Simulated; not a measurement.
# SiO2 (P3_221): O_i (8-fold void), q = 0

Aim: the structure, spin and electronic states of O_i (8-fold void) in SiO2 (P3_221) with charge 0. The model is a cell of 72 host atoms with 1 O put in.

Method: plane-wave PAW DFT, PBEsol; relaxation and single points of a defect supercell.

### Step 1. Set-up

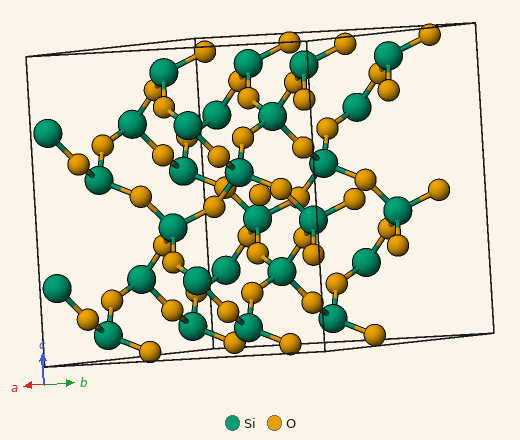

Start, viewed slightly off an axis; silicon teal, oxygen orange. Some periodic images of atoms are drawn too.

The cell holds 73 atoms: 24 Si and 49 O. Cell: a = 9.896 Å, b = 9.896 Å, c = 10.882 Å, α = 90.0°, β = 90.0°, γ = 120.0°. It derives from SiO2 (space group P3_221). Nearest the centre at fractional (1.000, 0.174, 0.417): O73 at 0.00 Å, O53 at 2.28 Å, O4 at 2.28 Å, O59 at 2.28 Å, O7 at 2.28 Å, O15 at 2.39 Å, O45 at 2.39 Å, Si11 at 2.48 Å.

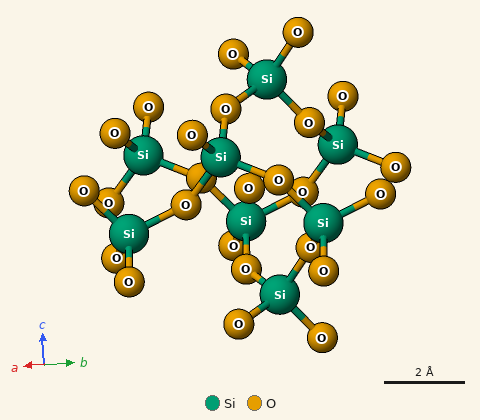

The atoms within 5 Å of the centre.

As a file:

```xyz
73
Lattice="9.8965 0.0000 0.0000 -4.9482 8.5706 0.0000 0.0000 0.0000 10.8825" Properties=species:S:1:pos:R:3 pbc="T T T"
Si   -1.1635    2.0152    1.8137
Si    1.3106    2.2701    0.0000
Si    2.3270    0.0000    3.6275
O    -1.0939    3.1405    2.9817
O     0.7926    3.6624    4.7954
O     0.3013    1.7677    1.1679
O     1.3802    1.1448    4.2733
O     2.7754    2.5176    0.6458
O     3.2668    0.6229    2.4595
Si   -1.1635    2.0152    7.2550
Si    1.3106    2.2701    5.4412
Si    2.3270    0.0000    9.0687
O    -1.0939    3.1405    8.4229
O     0.7926    3.6624   10.2367
O     0.3013    1.7677    6.6092
O     1.3802    1.1448    9.7145
O     2.7754    2.5176    6.0870
O     3.2668    0.6229    7.9008
Si   -3.6376    6.3005    1.8137
Si   -1.1635    6.5554    0.0000
Si   -0.1471    4.2853    3.6275
O    -3.5680    7.4258    2.9817
O    -1.6815    7.9477    4.7954
O    -2.1728    6.0530    1.1679
O    -1.0939    5.4301    4.2733
O     0.3013    6.8029    0.6458
O     0.7926    4.9082    2.4595
Si   -3.6376    6.3005    7.2550
Si   -1.1635    6.5554    5.4412
Si   -0.1471    4.2853    9.0687
O    -3.5680    7.4258    8.4229
O    -1.6815    7.9477   10.2367
O    -2.1728    6.0530    6.6092
O    -1.0939    5.4301    9.7145
O     0.3013    6.8029    6.0870
O     0.7926    4.9082    7.9008
Si    3.7848    2.0152    1.8137
Si    6.2589    2.2701    0.0000
Si    7.2752    0.0000    3.6275
O     3.8543    3.1405    2.9817
O     5.7409    3.6624    4.7954
O     5.2495    1.7677    1.1679
O     6.3284    1.1448    4.2733
O     7.7236    2.5176    0.6458
O     8.2150    0.6229    2.4595
Si    3.7848    2.0152    7.2550
Si    6.2589    2.2701    5.4412
Si    7.2752    0.0000    9.0687
O     3.8543    3.1405    8.4229
O     5.7409    3.6624   10.2367
O     5.2495    1.7677    6.6092
O     6.3284    1.1448    9.7145
O     7.7236    2.5176    6.0870
O     8.2150    0.6229    7.9008
Si    1.3106    6.3005    1.8137
Si    3.7848    6.5554    0.0000
Si    4.8011    4.2853    3.6275
O     1.3802    7.4258    2.9817
O     3.2668    7.9477    4.7954
O     2.7754    6.0530    1.1679
O     3.8543    5.4301    4.2733
O     5.2495    6.8029    0.6458
O     5.7409    4.9082    2.4595
Si    1.3106    6.3005    7.2550
Si    3.7848    6.5554    5.4412
Si    4.8011    4.2853    9.0687
O     1.3802    7.4258    8.4229
O     3.2668    7.9477   10.2367
O     2.7754    6.0530    6.6092
O     3.8543    5.4301    9.7145
O     5.2495    6.8029    6.0870
O     5.7409    4.9082    7.9008
O     9.0367    1.4892    4.5344
```

The host's dielectric constants go in as inputs: (2.49, 2.49, 2.52) for the electrons alone, (4.63, 4.63, 4.85) with the ions, from a response run on this crystal (DFPT, PBEsol) at that run's own cell.

The cell's shortest repeat is 9.9 Å.

### Step 2. Relaxation, PBEsol

Random displacements of about 0.05 Å break the site symmetry at the start, so that the relaxation can reach a distorted minimum if there is one. Forces are taken at one point at (¼, ¼, ¼).

A first try with fixed occupations did not converge (80 cycles in all, 50 s). This run has a Fermi–Dirac width of 0.01 eV.

Input file q0.relax_smeared/input.yaml:

```yaml
crystal:
  lattice:
    - [4.94823701, 0.0, 0.0]
    - [-2.4741185, 4.28529895, 0.0]
    - [0.0, 0.0, 5.44124108]
  atoms:
    - { symbol: Si, position: [0.0, 0.47026278, 0.33333333] }
    - { symbol: Si, position: [0.52973722, 0.52973722, 0.0] }
    - { symbol: Si, position: [0.47026278, 0.0, 0.66666667] }
    - { symbol: O, position: [0.14535761, 0.73286517, 0.54798097] }
    - { symbol: O, position: [0.58750755, 0.85464239, 0.8813143] }
    - { symbol: O, position: [0.26713483, 0.41249245, 0.21464764] }
    - { symbol: O, position: [0.41249245, 0.26713483, 0.78535236] }
    - { symbol: O, position: [0.85464239, 0.58750755, 0.1186857] }
    - { symbol: O, position: [0.73286517, 0.14535761, 0.45201903] }
  supercell: [2, 2, 2]
  defects:
    - { interstitial: { symbol: O, position: [1.0, 0.173757, 0.416667] } }
basis:
  ecutwfc: 420
  xc_grid: 2
hamiltonian:
  xc: pbesol
  pseudopotentials: { kind: paw, paw: { folder: soft_1 }, xc_functional: pbe }
kpoints:
  mp_grid: { grid: [1, 1, 1], shift: [0.25, 0.25, 0.25] }
scf:
  occupations: { method: fermi_dirac, width: 0.01 }
  max_iter: 80
output:
  forces: true
  charged_corrections: { epsilon: [2.49, 2.49, 2.52], static_epsilon: [4.63, 4.63, 4.85] }
relax:
  f_tol: 0.02
  max_steps: 80
  random_displacement: { amplitude: 0.05, seed: 795 }
checkpoint:
  write: "../q0.relax_smeared.run"
  compress: false
  write_wavefunctions: true
  write_every: 100000
```

The run is started by

```
> dft run input.yaml --threads 4 --pin off --max-ram 7536MiB --backend cpu --events-out ev --progress --plain --runs-dir out
```

Numbers of over 12 decimals in the logs are rounded to 6 here.

Log:

```text
[... repeated set-up lines and file paths are left out, and long positions are rounded to six places ...]
Engine: dft, aarch64-unknown-linux-gnu
Pseudopotentials: kind: paw
Pseudopotential: Si, paw, valence charge 4, recommended cutoff 420 eV (normal), soft_1/Si.paw
Pseudopotential: O, paw, valence charge 6, recommended cutoff 420 eV (normal), soft_1/O.paw
Functional definition: PBEsol
  exchange = pbesol_x
  correlation = pbesol_c
Crystal: 73 atoms, lattice volume = 923.038 Å³
Basis set: ecut = 420 eV, 18049 PW (Γ), exchange–correlation on 144×144×150 points (8 copies of the dense FFT grid, shifted against one another)
Bands: 268, of which v1, the nominal top of the filled ones, is band 195 counted from 1 (194 counted from 0)
Symmetry: 1 space group operations
k-points: 1
Non-local potential: Si, projectors of the file, l = 0: 2, l = 1: 2, l = 2: 1
Non-local potential: O, projectors of the file, l = 0: 2, l = 1: 2, l = 2: 1
PAW form: soft (Blöchl's): semilocal exchange-correlation on the pseudo side does not see the compensation charge
PAW frozen core: Si, regenerated for the run's functional, and the local potential with it (the file was generated under x = pbe(κ = 0.804, μ = 0.219515), c = pbe(β = 0.066725))
PAW frozen core: O, regenerated for the run's functional, and the local potential with it (the file was generated under x = pbe(κ = 0.804, μ = 0.219515), c = pbe(β = 0.066725))
PAW one-centre angular grid: Si, 110 points (default); XC on 64 Gauss nodes
PAW one-centre angular grid: O, 110 points (default); XC on 64 Gauss nodes
Initial density: superposition of atomic densities (chi_scale 0.1, normalization cell, long waves kept (reshape's long-wave potential 0.19 eV rms))
Initial wavefunctions: pseudopotential atomic-orbital guess
Functional: x = pbesol(κ = 0.804, μ = 0.123457), c = pbesol(β = 0.046)
SCF iter   1: F=—  HF=-42505.776340 eV  |F-HF|=—  |Δ(HF+E_count)|=         —  Δρ=1.27e-1  dr2=1.31e2  ethr=3.10e-3  ⟨swp⟩=6.0  Hψ=1194  notcnv=0  defer=20
preconditioner: auto → Resta (q_TF=auto, 2.363 Å⁻¹)  ε∞=2.9  [insulator: Δε(μ)=0.180 eV  Ē_g=17.657 eV  σ=0.010 eV  W_gap=1.00  n_scr=212 (ndim 8)  ℏωp=24.1 eV  f_vac=0.006  D(μ)=0.05/eV (n_scr^D=0)  ε∞_Penn≈2.9]
SCF iter   2: F=—  HF=-42471.259056 eV  |F-HF|=—  |Δ(HF+E_count)|=    3.45e1  Δρ=5.54e-2  dr2=1.16e1  ethr=3.10e-3  ⟨swp⟩=3.0  Hψ=649  notcnv=0  defer=68
SCF iter   3: F=—  HF=-42470.018240 eV  |F-HF|=—  |Δ(HF+E_count)|=    1.24e0  Δρ=3.44e-2  dr2=5.22e0  ethr=2.98e-3  ⟨swp⟩=2.0  Hψ=457  notcnv=0  defer=68
SCF iter   4: F=—  HF=-42469.847192 eV  |F-HF|=—  |Δ(HF+E_count)|=   1.71e-1  Δρ=3.19e-2  dr2=3.55e0  ethr=1.34e-3  ⟨swp⟩=2.0  Hψ=457  notcnv=0  defer=68
SCF iter   5: F=—  HF=-42469.865143 eV  |F-HF|=—  |Δ(HF+E_count)|=   1.80e-2  Δρ=3.21e-2  dr2=2.77e0  ethr=9.10e-4  ⟨swp⟩=2.0  Hψ=352  notcnv=0  defer=68
SCF iter   6: F=—  HF=-42469.655932 eV  |F-HF|=—  |Δ(HF+E_count)|=   2.09e-1  Δρ=2.67e-2  dr2=1.89e0  ethr=7.11e-4  ⟨swp⟩=2.0  Hψ=310  notcnv=0  defer=68
SCF iter   7: F=—  HF=-42469.736979 eV  |F-HF|=—  |Δ(HF+E_count)|=   8.10e-2  Δρ=3.32e-2  dr2=3.04e0  ethr=4.83e-4  ⟨swp⟩=2.0  Hψ=347  notcnv=0  defer=68
SCF iter   8: F=—  HF=-42470.032445 eV  |F-HF|=—  |Δ(HF+E_count)|=   2.95e-1  Δρ=3.37e-2  dr2=3.09e0  ethr=4.83e-4  ⟨swp⟩=2.0  Hψ=201  notcnv=0  defer=68
SCF iter   9: F=—  HF=-42469.742104 eV  |F-HF|=—  |Δ(HF+E_count)|=   2.90e-1  Δρ=2.24e-2  dr2=1.42e0  ethr=4.83e-4  ⟨swp⟩=2.0  Hψ=310  notcnv=0  defer=68
SCF iter  10: F=—  HF=-42469.648041 eV  |F-HF|=—  |Δ(HF+E_count)|=   9.41e-2  Δρ=1.97e-2  dr2=1.03e0  ethr=3.64e-4  ⟨swp⟩=1.0  Hψ=200  notcnv=0  defer=68
SCF iter  11: F=—  HF=-42469.578446 eV  |F-HF|=—  |Δ(HF+E_count)|=   6.96e-2  Δρ=9.86e-3  dr2=2.68e-1  ethr=2.64e-4  ⟨swp⟩=1.0  Hψ=200  notcnv=0  defer=68
SCF iter  12: F=—  HF=-42469.582402 eV  |F-HF|=—  |Δ(HF+E_count)|=   3.96e-3  Δρ=1.75e-2  dr2=9.37e-1  ethr=6.86e-5  ⟨swp⟩=2.0  Hψ=201  notcnv=0  defer=68  recentre
SCF iter  13: F=—  HF=-42469.584948 eV  |F-HF|=—  |Δ(HF+E_count)|=   2.55e-3  Δρ=2.26e-2  dr2=1.52e0  ethr=6.86e-5  ⟨swp⟩=2.0  Hψ=310  notcnv=0  defer=68
SCF iter  14: F=—  HF=-42469.654788 eV  |F-HF|=—  |Δ(HF+E_count)|=   6.98e-2  Δρ=2.87e-2  dr2=2.27e0  ethr=6.86e-5  ⟨swp⟩=2.0  Hψ=201  notcnv=0  defer=68
SCF iter  15: F=—  HF=-42469.559755 eV  |F-HF|=—  |Δ(HF+E_count)|=   9.50e-2  Δρ=1.10e-2  dr2=3.51e-1  ethr=6.86e-5  ⟨swp⟩=2.0  Hψ=201  notcnv=0  defer=68
SCF iter  16: F=—  HF=-42469.579172 eV  |F-HF|=—  |Δ(HF+E_count)|=   1.94e-2  Δρ=1.87e-2  dr2=9.84e-1  ethr=6.86e-5  ⟨swp⟩=2.0  Hψ=201  notcnv=0  defer=68  recentre
SCF iter  17: F=—  HF=-42469.558082 eV  |F-HF|=—  |Δ(HF+E_count)|=   2.11e-2  Δρ=8.49e-3  dr2=1.95e-1  ethr=6.86e-5  ⟨swp⟩=1.0  Hψ=200  notcnv=0  defer=68
SCF iter  18: F=—  HF=-42469.546765 eV  |F-HF|=—  |Δ(HF+E_count)|=   1.13e-2  Δρ=2.91e-3  dr2=2.44e-2  ethr=5.00e-5  ⟨swp⟩=1.0  Hψ=200  notcnv=0  defer=68
SCF iter  19: F=—  HF=-42469.549208 eV  |F-HF|=—  |Δ(HF+E_count)|=   2.44e-3  Δρ=7.26e-3  dr2=1.54e-1  ethr=6.26e-6  ⟨swp⟩=2.0  Hψ=201  notcnv=0  defer=68  recentre
SCF iter  20: F=—  HF=-42469.546155 eV  |F-HF|=—  |Δ(HF+E_count)|=   3.05e-3  Δρ=8.63e-4  dr2=1.99e-3  ethr=6.26e-6  ⟨swp⟩=1.0  Hψ=200  notcnv=0  defer=68
SCF iter  21: F=—  HF=-42469.545588 eV  |F-HF|=—  |Δ(HF+E_count)|=   5.68e-4  Δρ=2.29e-3  dr2=1.37e-2  ethr=5.11e-7  ⟨swp⟩=2.0  Hψ=346  notcnv=0  defer=68
SCF iter  22: F=—  HF=-42469.545758 eV  |F-HF|=—  |Δ(HF+E_count)|=   1.71e-4  Δρ=2.68e-3  dr2=1.92e-2  ethr=5.11e-7  ⟨swp⟩=1.0  Hψ=200  notcnv=0  defer=68
SCF iter  23: F=—  HF=-42469.545834 eV  |F-HF|=—  |Δ(HF+E_count)|=   7.55e-5  Δρ=3.39e-3  dr2=3.30e-2  ethr=5.11e-7  ⟨swp⟩=2.0  Hψ=346  notcnv=0  defer=68
SCF iter  24: F=—  HF=-42469.545497 eV  |F-HF|=—  |Δ(HF+E_count)|=   3.37e-4  Δρ=2.13e-3  dr2=1.22e-2  ethr=5.11e-7  ⟨swp⟩=1.0  Hψ=200  notcnv=0  defer=68
SCF iter  25: F=—  HF=-42469.545296 eV  |F-HF|=—  |Δ(HF+E_count)|=   2.01e-4  Δρ=1.16e-3  dr2=3.64e-3  ethr=5.11e-7  ⟨swp⟩=2.0  Hψ=346  notcnv=0  defer=68
SCF iter  26: F=—  HF=-42469.545207 eV  |F-HF|=—  |Δ(HF+E_count)|=   8.94e-5  Δρ=5.21e-4  dr2=7.17e-4  ethr=5.11e-7  ⟨swp⟩=1.0  Hψ=200  notcnv=0  defer=68
SCF iter  27: F=—  HF=-42469.545195 eV  |F-HF|=—  |Δ(HF+E_count)|=   1.18e-5  Δρ=2.17e-4  dr2=1.43e-4  ethr=1.84e-7  ⟨swp⟩=1.0  Hψ=200  notcnv=0  defer=68
SCF iter  28: F=—  HF=-42469.545192 eV  |F-HF|=—  |Δ(HF+E_count)|=   3.34e-6  Δρ=1.55e-4  dr2=6.50e-5  ethr=3.67e-8  ⟨swp⟩=1.0  Hψ=200  notcnv=0  defer=68
SCF iter  29: F=—  HF=-42469.545191 eV  |F-HF|=—  |Δ(HF+E_count)|=   7.75e-7  Δρ=7.65e-5  dr2=2.02e-5  ethr=1.67e-8  ⟨swp⟩=1.0  Hψ=200  notcnv=0  defer=68
[...]
relax step   3: F+E_penalty+E_count = -42472.50534187 eV  Δ(F+E_penalty+E_count) = -1.230e0 eV  max|allowed force component| = 9.491e-1 eV/Å  Δτ_max = 0.1948 Å  (15 SCF iters, dr2 threshold 1.00e-4 eV, accepted)
relax step   4: F+E_penalty+E_count = -42472.80743785 eV  Δ(F+E_penalty+E_count) = -3.021e-1 eV  max|allowed force component| = 9.610e-1 eV/Å  Δτ_max = 0.2000 Å  (19 SCF iters, dr2 threshold 1.00e-4 eV, accepted)
relax step   5: F+E_penalty+E_count = -42473.32180678 eV  Δ(F+E_penalty+E_count) = -5.144e-1 eV  max|allowed force component| = 1.679e0 eV/Å  Δτ_max = 0.1948 Å  (6 SCF iters, dr2 threshold 1.00e-4 eV, accepted)
relax step   6: F+E_penalty+E_count = -42473.75170484 eV  Δ(F+E_penalty+E_count) = -4.299e-1 eV  max|allowed force component| = 8.076e-1 eV/Å  Δτ_max = 0.1947 Å  (6 SCF iters, dr2 threshold 1.00e-4 eV, accepted)
relax step   7: F+E_penalty+E_count = -42473.73668916 eV  Δ(F+E_penalty+E_count) = +1.502e-2 eV  max|allowed force component| = 1.371e0 eV/Å  Δτ_max = 0.1955 Å  (6 SCF iters, dr2 threshold 1.00e-4 eV, rejected (line search))
relax step   8: F+E_penalty+E_count = -42473.90883959 eV  Δ(F+E_penalty+E_count) = -1.571e-1 eV  max|allowed force component| = 8.035e-1 eV/Å  Δτ_max = 0.0977 Å  (9 SCF iters, accepted)
relax step   9: F+E_penalty+E_count = -42474.07932321 eV  Δ(F+E_penalty+E_count) = -1.705e-1 eV  max|allowed force component| = 1.023e0 eV/Å  Δτ_max = 0.1000 Å  (6 SCF iters, dr2 threshold 1.00e-4 eV, accepted)
relax step  10: F+E_penalty+E_count = -42474.30737386 eV  Δ(F+E_penalty+E_count) = -2.281e-1 eV  max|allowed force component| = 8.443e-1 eV/Å  Δτ_max = 0.1463 Å  (6 SCF iters, dr2 threshold 1.00e-4 eV, accepted)
relax step  11: F+E_penalty+E_count = -42474.38208945 eV  Δ(F+E_penalty+E_count) = -7.472e-2 eV  max|allowed force component| = 1.960e0 eV/Å  Δτ_max = 0.1949 Å  (6 SCF iters, dr2 threshold 1.00e-4 eV, accepted)
relax step  12: F+E_penalty+E_count = -42474.70639035 eV  Δ(F+E_penalty+E_count) = -3.243e-1 eV  max|allowed force component| = 6.159e-1 eV/Å  Δτ_max = 0.2000 Å  (7 SCF iters, dr2 threshold 1.00e-4 eV, accepted)
relax step  13: F+E_penalty+E_count = -42474.89156370 eV  Δ(F+E_penalty+E_count) = -1.852e-1 eV  max|allowed force component| = 6.192e-1 eV/Å  Δτ_max = 0.2000 Å  (7 SCF iters, dr2 threshold 3.75e-5 eV, accepted)
relax step  14: F+E_penalty+E_count = -42474.93872447 eV  Δ(F+E_penalty+E_count) = -4.716e-2 eV  max|allowed force component| = 7.661e-1 eV/Å  Δτ_max = 0.1928 Å  (6 SCF iters, dr2 threshold 3.79e-5 eV, accepted)
relax step  15: F+E_penalty+E_count = -42475.05862404 eV  Δ(F+E_penalty+E_count) = -1.199e-1 eV  max|allowed force component| = 1.482e0 eV/Å  Δτ_max = 0.1268 Å  (6 SCF iters, dr2 threshold 1.00e-4 eV, accepted)
relax step  16: F+E_penalty+E_count = -42475.10363973 eV  Δ(F+E_penalty+E_count) = -4.502e-2 eV  max|allowed force component| = 5.266e-1 eV/Å  Δτ_max = 0.2000 Å  (6 SCF iters, dr2 threshold 1.00e-4 eV, accepted)
relax step  17: F+E_penalty+E_count = -42475.13328978 eV  Δ(F+E_penalty+E_count) = -2.965e-2 eV  max|allowed force component| = 1.794e-1 eV/Å  Δτ_max = 0.1718 Å  (6 SCF iters, dr2 threshold 3.50e-5 eV, accepted)
relax step  18: F+E_penalty+E_count = -42475.14092773 eV  Δ(F+E_penalty+E_count) = -7.638e-3 eV  max|allowed force component| = 7.989e-2 eV/Å  Δτ_max = 0.0838 Å  (6 SCF iters, dr2 threshold 3.73e-6 eV, accepted)
relax step  19: F+E_penalty+E_count = -42475.14233469 eV  Δ(F+E_penalty+E_count) = -1.407e-3 eV  max|allowed force component| = 5.437e-2 eV/Å  Δτ_max = 0.0255 Å  (6 SCF iters, dr2 threshold 7.41e-7 eV, accepted)
relax step  20: F+E_penalty+E_count = -42475.14253409 eV  Δ(F+E_penalty+E_count) = -1.994e-4 eV  max|allowed force component| = 1.992e-2 eV/Å  Δτ_max = 0.0103 Å  (6 SCF iters, dr2 threshold 5.86e-7 eV, accepted)
iter 1 solved again at ethr=1.84e-11 eV; its pass at ethr=3.10e-3 eV (dr2=7.19e-8 eV) is discarded
SCF iter   1: F=—  HF=-42475.142450 eV  |F-HF|=—  |Δ(HF+E_count)|=         —  Δρ=3.04e-6  dr2=7.23e-8  ethr=1.84e-11  ⟨swp⟩=1.0  Hψ=747  notcnv=0  defer=68
SCF iter   2: F=-42475.142534 eV  HF=-42475.142534 eV  |F-HF|=3.02e-8  |Δ(HF+E_count)|=   8.43e-5  Δρ=1.65e-6  dr2=2.80e-8  ethr=1.84e-11  ⟨swp⟩=4.0  Hψ=855  notcnv=0
SCF 21 converged in 2 iterations: F = -42475.142534 eV  dr2 = 2.80e-8
relax step  21: F+E_penalty+E_count = -42475.14253411 eV  Δ(F+E_penalty+E_count) = -1.150e-8 eV  max|allowed force component| = 1.994e-2 eV/Å  Δτ_max = 0.0000 Å  (2 SCF iters, accepted)
NSCF: frozen V_eff on 1 k-points
the band table was solved once a step of the walk had ended and its energy, with any forces and stress, was formed, with the checks that follow a solve (1274 applications of the Hamiltonian). They found nothing against the state; [...]
SCF converged after 2 iterations
Free energy (F): -42475.142534 eV
Harris-Foulkes:  -42475.142534 eV  (|F-HF|=3.02e-8)
Internal energy: -42475.142534 eV  (E = F + TS)
E sigma→0 (E₀):  -42475.142534 eV
Fermi energy:    5.681903 eV
--- Per-component energies (eV) ---
  E_band       = -1727.375979
  E_kinetic    = 9459.820658
  E_local      = -23820.850994  (includes V_loc(G=0)·N_el)
  E_nonlocal   = 3113.472465
  E_hartree    = 8685.397034
  E_xc         = -4830.115834
  E_vxc        = -5623.534167  (∫ρ·V_xc dr)
  E_paw        = -19690.335212  (= ΣΔE_a)
  E_vpaw       = -2227.118087  (= ΣTr[D̂ρ^β])
  E_aug_tail   = 0.040707  (compensation charges beyond the density's cutoff)
  E_ewald      = -15395.057922
  E_core_change = 2.486565  (= ΣΔE_core)
  E_smearing   = -0.000000  (= −TS)
  E_closure    = 0.000000  (closes the sum)
  Σ components = -42475.142534   (vs F -42475.142534, Δ=0.00e0)
--- Forces (eV/Å), atoms counted from 1 ---
  atom   1  Si     0.00132059     0.01331679     0.01994322
  atom   2  Si    -0.00125042    -0.00039402    -0.00047200
  [... 1 atom left out ...]
  atom   4  O      0.00066125    -0.01041192    -0.00489067
  atom   5  O      0.00079322     0.00385720     0.00103144
  [... 1 atom left out ...]
  atom   7  O     -0.00169607     0.00047097    -0.00077899
  [... 3 atoms left out ...]
  atom  11  Si    -0.00208237    -0.00425312    -0.00323936
  [... 3 atoms left out ...]
  atom  15  O      0.00126747     0.00085977    -0.00152082
  [... 23 atoms left out ...]
  atom  39  Si     0.00078791     0.00261221     0.00242443
  [... 5 atoms left out ...]
  atom  45  O     -0.00094474    -0.00423911    -0.00382403
  [... 7 atoms left out ...]
  atom  53  O      0.00001884     0.00016951     0.00002529
  [... 5 atoms left out ...]
  atom  59  O      0.00055614    -0.00024055     0.00023489
  [... 13 atoms left out ...]
  atom  73  O     -0.00485635     0.00771571    -0.00427089
  max |Σ_I F_I| component: 6.99e-5 eV/Å
--- Band table (eV) ---
  k-point 0: bands = ["-18.3874", "-16.7599", "-16.5931", "-16.5739", [... 260 left out ...] "14.0289", "14.0491", "14.1069", "14.1695"]
--- Relaxed structure (21 steps of the walk, 20 accepted, 0 SCFs on fresh bases) ---
  F+E_penalty+E_count = -42475.14253411 eV   max|allowed force component| = 1.994e-2 eV/Å
  atoms:
    - { symbol: Si, position: [-0.022022, 0.193483, 0.161255] }
    - { symbol: Si, position: [0.259415, 0.258813, -0.003131] }
    [... 1 atom left out ...]
    - { symbol: O, position: [0.064074, 0.433192, 0.302955] }
    - { symbol: O, position: [0.293860, 0.439120, 0.448709] }
    [... 1 atom left out ...]
    - { symbol: O, position: [0.213871, 0.148730, 0.389078] }
    [... 3 atoms left out ...]
    - { symbol: Si, position: [0.265674, 0.273071, 0.501318] }
    [... 3 atoms left out ...]
    - { symbol: O, position: [0.131608, 0.206431, 0.606582] }
    [... 23 atoms left out ...]
    - { symbol: Si, position: [0.726863, -0.016579, 0.329020] }
    [... 5 atoms left out ...]
    - { symbol: O, position: [0.838972, 0.024872, 0.207244] }
    [... 7 atoms left out ...]
    - { symbol: O, position: [0.918287, 0.283712, 0.559479] }
    [... 5 atoms left out ...]
    - { symbol: O, position: [0.791873, 0.921887, 0.439917] }
    [... 13 atoms left out ...]
    - { symbol: O, position: [0.029973, 0.272726, 0.300251] }
```

Elapsed: 4.5 min, on 4 threads of Arm Neoverse V2, shared host; peak memory 1.6 GiB.

(Part 1 of 2 ends here.)

[Logs are printed without paths, hosts, clocks, repeated set-up lines and the standing remarks that a program may print on its own settings, such as how far it seeks lower states.]

[Hosts, paths, dates, database ids (printed as entryN), source tags and the programs' standing remarks are cut or masked in the printed files.]

[A defect's name tells the site on which it was built; relaxed atoms can leave that site.]

[For some hosts the program warned that the k-mesh of the response run may be too coarse for force constants and the static dielectric constant; such warnings are not shown here.]
